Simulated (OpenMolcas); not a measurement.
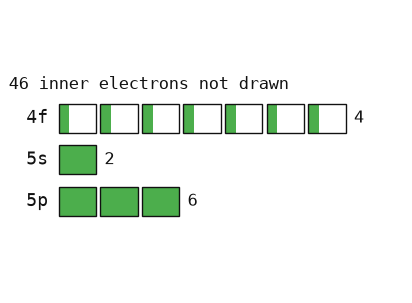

The outer shells of the leading configuration of the lowest level: a box for each of the 2l + 1 orbitals, shaded by the share of the shell that is filled, with the electron count at the right.

## Multiconfigurational calculation: Pm³⁺ (part 1 of 2)

Pm³⁺, among 8 point charges of −2 e at 2.61 Å, cube (Oh), whose field is part of the energies. Computed at this level: state-averaged CASSCF, active space 4 electrons in the shell 4f, basis ANO-RCC-VDZP, DKH2 scalar Hamiltonian, spin-orbit coupling by RASSI with atomic mean-field integrals (OpenMolcas).

## Key numbers

- outcome: converged
- energy of the lowest spin-free term: −10020.63219 hartree
- energy of the lowest spin-orbit level: −10020.65200 hartree
- largest spread among components of a term: 0.0 cm⁻¹
- hardware: 1 thread of Arm Neoverse V2, 24 GiB of memory available, shared host
- wall time: 55 s

## Remarks

Without dynamic correlation the splittings between terms come out too large, often by 20 to 50 %. Caveats: high states of lower spin left out of the spin-orbit mixing; point charges have no covalency; spin-free states above about 39,000 cm⁻¹ are left out of the spin-orbit step.

## The input
```
&GATEWAY
Coord
1

Pm 0.0 0.0 0.0
Basis=ANO-RCC-VDZP
Group=XYZ
NoMove
AngMom=0.0 0.0 0.0
AMFI
XField
4 Angstrom 0
1.506884 1.506884 1.506884 -2.000000
1.506884 1.506884 -1.506884 -2.000000
1.506884 -1.506884 1.506884 -2.000000
1.506884 -1.506884 -1.506884 -2.000000
&SEWARD
&RASSCF
FileOrb=start.orb
Symmetry=1
Spin=5
nActEl=4 0 0
Inactive=15 12
Ras2=0 7
CIRoot=35 35 1
SDav=35
CIMx=300
Iter=120 100
PrWF=0.3
OrbListing=Nothing
MaxOrb=0
>>> COPY $Project.JobIph JOB001
&RASSCF
FileOrb=start.orb
Symmetry=1
Spin=3
nActEl=4 0 0
Inactive=15 12
Ras2=0 7
CIRoot=162 162 1
SDav=210
CIMx=300
Iter=120 100
PrWF=0.3
OrbListing=Nothing
MaxOrb=0
CIOnly
>>> COPY $Project.JobIph JOB002
&RASSCF
FileOrb=start.orb
Symmetry=1
Spin=1
nActEl=4 0 0
Inactive=15 12
Ras2=0 7
CIRoot=162 162 1
SDav=196
CIMx=300
Iter=120 100
PrWF=0.3
OrbListing=Nothing
MaxOrb=0
CIOnly
>>> COPY $Project.JobIph JOB003
&RASSI
NrOfJobIphs=3 33 106 31
1 2 3 4 5 6 7 8 9 10 11 12 13 14 15 16 17 18 19 20 21 22 23 24 25 26 27
28 29 30 31 32 33
1 2 3 4 5 6 7 8 9 10 11 12 13 14 15 16 17 18 19 20 21 22 23 24 25 26 27
28 29 30 31 32 33 34 35 36 37 38 39 40 41 42 43 44 45 46 47 48 49 50 51
52 53 54 55 56 57 58 59 60 61 62 63 64 65 66 67 68 69 70 71 72 73 74 75
76 77 78 79 80 81 82 83 84 85 86 87 88 89 90 91 92 93 94 95 96 97 98 99
100 101 102 103 104 105 106
1 2 3 4 5 6 7 8 9 10 11 12 13 14 15 16 17 18 19 20 21 22 23 24 25 26 27
28 29 30 31
IphNames
JOB001
JOB002
JOB003
EJob
SpinOrbit
DIPRint=1.0
SOCoupling=1000.0
Subsets=2
Property=9
'ANGMOM' 1 'ANGMOM' 2 'ANGMOM' 3 'MLTPL  1' 1 'MLTPL  1' 2 'MLTPL  1' 3
'AMFI' 1 'AMFI' 2 'AMFI' 3
SOProperty=3
'ANGMOM' 1 'ANGMOM' 2 'ANGMOM' 3
```

The file start.orb holds starting orbitals from an earlier step. A driver script formed the levels outside the program, from RASSI's spin-orbit matrix and the active-space energies, averaged over the components of each term or state.

Run as:
```bash
OMP_NUM_THREADS=1 MOLCAS_MEM=2252 MOLCAS_PROJECT=a pymolcas a.inp > a.log  # once for each step of the input, in one work folder
```

## Output (extracts)
```
--- SEWARD ---
Basis set label: PM.ANO-RCC...7S6P4D2F1G.

      Electronic valence basis set:
      ------------------
      Associated Effective Charge  61.000000 au
      Associated Actual Charge     61.000000 au
      Nuclear Model: Point charge

      Shell  nPrim  nBasis  Cartesian Spherical Contaminant
         s      25       7        X
         p      22       6        X
         d      15       4                 X
         f      11       2                 X
         g       4       1                 X
                  Relativistic Douglas-Kroll-Hess integrals:
                    - DKH order of Hamiltonian: 2
                    - DKH order of Properties : 0
                  Atomic mean-field integrals
--- RASSCF ---
Wave function specifications:
      -----------------------------

      Number of closed shell electrons          54
      Number of electrons in active shells       4
      Max number of holes in RAS1 space          0
      Max nr of electrons in RAS3 space          0
      Number of inactive orbitals               27
      Number of active orbitals                  7
      Number of secondary orbitals              34
      Spin quantum number                      2.0
      State symmetry                             1
Orbital specifications:
      -----------------------

      Symmetry species                           1   2
                                                ag  au
      Frozen orbitals                            0   0
      Inactive orbitals                         15  12
      Active orbitals                            0   7
      RAS1 orbitals                              0   0
      RAS2 orbitals                              0   7
      RAS3 orbitals                              0   0
      Secondary orbitals                        21  13
      Deleted orbitals                           0   0
      Number of basis functions                 36  32
      Number of CSFs                            35
      Number of root(s) required                35
      Iter CI   SX   CI       RASSCF       Energy    max ROT     max BLB   max BLB  Level Ln srch  Step   QN
          iter iter root      energy       change     param      element    value   shift minimum  type update
 Nr of preliminary CI iterations:   1
      Total energies have been shifted. Add               -10000.00 au
        1   1    9    0   -20.41701041    0.00E+00   9.87E-02   10  23 2 -2.88E-01*  0.20   0.00    SX    NO
        2   1    9    0   -20.53885205   -1.22E-01* -4.96E-02   12  20 1 -1.19E-01*  0.59   0.00    SX    NO
        3   1    9    0   -20.55934874   -2.05E-02* -1.57E-02   11  19 1  4.02E-02*  0.44   0.00    SX    NO
        4   1    8    0   -20.56184525   -2.50E-03* -7.96E-03   12  20 1 -1.73E-02*  0.50   0.00    SX    NO
        5   1    8    0   -20.56231320   -4.68E-04* -2.02E-03   10  18 1  7.29E-03*  0.47   0.72    QN   YES
        6   1    7    0   -20.56240684   -9.36E-05*  3.01E-04   10  20 2  9.64E-04*  0.48   1.03    QN   YES
        7   1    6    0   -20.56240828   -1.44E-06*  1.64E-04   10  20 2  3.38E-04*  0.48   1.54    LS   YES
        8   1    7    0   -20.56240848   -2.04E-07*  6.47E-05    8  24 2 -1.52E-04*  0.48   1.00    QN   YES
        9   1    6    0   -20.56240853   -4.71E-08*  2.23E-05   12  25 2  3.07E-05   0.48   1.11    QN   YES
       10   1    5    0   -20.56240853   -2.58E-09  -5.70E-06   12  16 2 -7.92E-06   0.48   1.10    QN   YES
      Convergence after 10 iterations
       11   1    5    0   -20.56240853   -2.53E-10  -5.70E-06   10  18 1  2.13E-06   0.48   1.10    QN   YES
      Natural orbitals and occupation numbers for root  1
      sym 2:   0.831617   0.266066   0.716610   0.651318   0.498120   0.773848   0.262421
      Natural orbitals and occupation numbers for root  2
      sym 2:   0.371301   0.266066   0.569761   0.444642   0.805556   0.619482   0.923192
      Natural orbitals and occupation numbers for root  3
      sym 2:   0.674040   0.203314   0.316887   0.950247   0.685896   0.839006   0.330609
::    RASSCF root number  1 Total energy: -10020.63218814
::    RASSCF root number  2 Total energy: -10020.63218814
::    RASSCF root number  3 Total energy: -10020.63212654
::    RASSCF root number  4 Total energy: -10020.63212654
::    RASSCF root number  5 Total energy: -10020.63212654
::    RASSCF root number  6 Total energy: -10020.63143153
::    RASSCF root number  7 Total energy: -10020.63126303
::    RASSCF root number  8 Total energy: -10020.63126303
::    RASSCF root number  9 Total energy: -10020.63126303
::    RASSCF root number 10 Total energy: -10020.63110569
::    RASSCF root number 11 Total energy: -10020.63110569
::    RASSCF root number 12 Total energy: -10020.63110569
::    RASSCF root number 13 Total energy: -10020.63094928
::    RASSCF root number 14 Total energy: -10020.56283879
::    RASSCF root number 15 Total energy: -10020.56283879
::    RASSCF root number 16 Total energy: -10020.56283879
::    RASSCF root number 17 Total energy: -10020.56245604
::    RASSCF root number 18 Total energy: -10020.56234391
::    RASSCF root number 19 Total energy: -10020.56234391
::    RASSCF root number 20 Total energy: -10020.56234391
::    RASSCF root number 21 Total energy: -10020.56130651
::    RASSCF root number 22 Total energy: -10020.52397056
::    RASSCF root number 23 Total energy: -10020.52397056
::    RASSCF root number 24 Total energy: -10020.52397056
::    RASSCF root number 25 Total energy: -10020.52255673
::    RASSCF root number 26 Total energy: -10020.52255673
::    RASSCF root number 27 Total energy: -10020.52232767
::    RASSCF root number 28 Total energy: -10020.52232767
::    RASSCF root number 29 Total energy: -10020.52232767
::    RASSCF root number 30 Total energy: -10020.52197366
--- RASSCF ---
Wave function specifications:
      -----------------------------

      Number of closed shell electrons          54
      Number of electrons in active shells       4
      Max number of holes in RAS1 space          0
      Max nr of electrons in RAS3 space          0
      Number of inactive orbitals               27
      Number of active orbitals                  7
      Number of secondary orbitals              34
      Spin quantum number                      1.0
      State symmetry                             1
Orbital specifications:
      -----------------------

      Symmetry species                           1   2
                                                ag  au
      Frozen orbitals                            0   0
      Inactive orbitals                         15  12
      Active orbitals                            0   7
      RAS1 orbitals                              0   0
      RAS2 orbitals                              0   7
      RAS3 orbitals                              0   0
      Secondary orbitals                        21  13
      Deleted orbitals                           0   0
      Number of basis functions                 36  32
      Number of CSFs                           210
      Number of root(s) required               162
      Iter CI   SX   CI       RASSCF       Energy    max ROT     max BLB   max BLB  Level Ln srch  Step   QN
          iter iter root      energy       change     param      element    value   shift minimum  type update
 Nr of preliminary CI iterations:   1
        1   1    0    0-10020.46830821    0.00E+00   0.00E+00   13  26 2 -7.72E-03*  0.00   0.00    SX    NO
      Natural orbitals and occupation numbers for root  1
      sym 2:   0.561151   0.560303   0.580552   0.571970   0.568140   0.560586   0.597298
      Natural orbitals and occupation numbers for root  2
      sym 2:   0.598343   0.557891   0.562602   0.589397   0.561191   0.558072   0.572503
      Natural orbitals and occupation numbers for root  3
      sym 2:   0.598693   0.557986   0.558732   0.587272   0.561258   0.562181   0.573878
::    RASSCF root number  1 Total energy: -10020.54918490
::    RASSCF root number  2 Total energy: -10020.54918490
::    RASSCF root number  3 Total energy: -10020.54918490
::    RASSCF root number  4 Total energy: -10020.54914753
::    RASSCF root number  5 Total energy: -10020.54914753
::    RASSCF root number  6 Total energy: -10020.54912342
::    RASSCF root number  7 Total energy: -10020.54912342
::    RASSCF root number  8 Total energy: -10020.54912342
::    RASSCF root number  9 Total energy: -10020.54908262
::    RASSCF root number 10 Total energy: -10020.54893649
::    RASSCF root number 11 Total energy: -10020.54893649
::    RASSCF root number 12 Total energy: -10020.54893649
::    RASSCF root number 13 Total energy: -10020.54893041
::    RASSCF root number 14 Total energy: -10020.54893041
::    RASSCF root number 15 Total energy: -10020.54893041
::    RASSCF root number 16 Total energy: -10020.52686275
::    RASSCF root number 17 Total energy: -10020.52686275
::    RASSCF root number 18 Total energy: -10020.52686275
::    RASSCF root number 19 Total energy: -10020.52637601
::    RASSCF root number 20 Total energy: -10020.52637601
::    RASSCF root number 21 Total energy: -10020.52637601
::    RASSCF root number 22 Total energy: -10020.52558188
::    RASSCF root number 23 Total energy: -10020.52558188
::    RASSCF root number 24 Total energy: -10020.52534836
::    RASSCF root number 25 Total energy: -10020.52534836
::    RASSCF root number 26 Total energy: -10020.52534836
::    RASSCF root number 27 Total energy: -10020.51815839
::    RASSCF root number 28 Total energy: -10020.51776169
::    RASSCF root number 29 Total energy: -10020.51776169
::    RASSCF root number 30 Total energy: -10020.51776169
--- RASSCF ---
Wave function specifications:
      -----------------------------

      Number of closed shell electrons          54
      Number of electrons in active shells       4
      Max number of holes in RAS1 space          0
      Max nr of electrons in RAS3 space          0
      Number of inactive orbitals               27
      Number of active orbitals                  7
      Number of secondary orbitals              34
      Spin quantum number                      0.0
      State symmetry                             1
Orbital specifications:
      -----------------------

      Symmetry species                           1   2
                                                ag  au
      Frozen orbitals                            0   0
      Inactive orbitals                         15  12
      Active orbitals                            0   7
      RAS1 orbitals                              0   0
      RAS2 orbitals                              0   7
      RAS3 orbitals                              0   0
      Secondary orbitals                        21  13
      Deleted orbitals                           0   0
      Number of basis functions                 36  32
      Number of CSFs                           196
      Number of root(s) required               162
      Iter CI   SX   CI       RASSCF       Energy    max ROT     max BLB   max BLB  Level Ln srch  Step   QN
          iter iter root      energy       change     param      element    value   shift minimum  type update
 Nr of preliminary CI iterations:   1
        1   1    0    0-10020.39853311    0.00E+00   0.00E+00   13  26 2 -1.32E-02*  0.00   0.00    SX    NO
      Natural orbitals and occupation numbers for root  1
      sym 2:   0.796898   0.492875   0.262811   0.608779   0.705930   0.842432   0.290274
      Natural orbitals and occupation numbers for root  2
      sym 2:   0.766791   0.290274   0.416586   0.300914   0.857372   0.721026   0.647038
      Natural orbitals and occupation numbers for root  3
      sym 2:   0.716386   0.817666   0.278221   0.522453   0.828415   0.608611   0.228249
::    RASSCF root number  1 Total energy: -10020.49889171
::    RASSCF root number  2 Total energy: -10020.49889171
::    RASSCF root number  3 Total energy: -10020.49887596
::    RASSCF root number  4 Total energy: -10020.49887596
::    RASSCF root number  5 Total energy: -10020.49887596
::    RASSCF root number  6 Total energy: -10020.49865220
::    RASSCF root number  7 Total energy: -10020.49863836
::    RASSCF root number  8 Total energy: -10020.49863836
::    RASSCF root number  9 Total energy: -10020.49863836
::    RASSCF root number 10 Total energy: -10020.49855902
::    RASSCF root number 11 Total energy: -10020.49855902
::    RASSCF root number 12 Total energy: -10020.49855902
::    RASSCF root number 13 Total energy: -10020.49848307
::    RASSCF root number 14 Total energy: -10020.49848307
::    RASSCF root number 15 Total energy: -10020.49835253
::    RASSCF root number 16 Total energy: -10020.49835253
::    RASSCF root number 17 Total energy: -10020.49835253
::    RASSCF root number 18 Total energy: -10020.48370496
::    RASSCF root number 19 Total energy: -10020.48370496
::    RASSCF root number 20 Total energy: -10020.48370496
::    RASSCF root number 21 Total energy: -10020.48346761
::    RASSCF root number 22 Total energy: -10020.48346761
::    RASSCF root number 23 Total energy: -10020.47332030
::    RASSCF root number 24 Total energy: -10020.47273374
::    RASSCF root number 25 Total energy: -10020.47273374
::    RASSCF root number 26 Total energy: -10020.47273374
::    RASSCF root number 27 Total energy: -10020.47231563
::    RASSCF root number 28 Total energy: -10020.47231563
::    RASSCF root number 29 Total energy: -10020.47060774
::    RASSCF root number 30 Total energy: -10020.47060774
```

(Continued in part 2.)
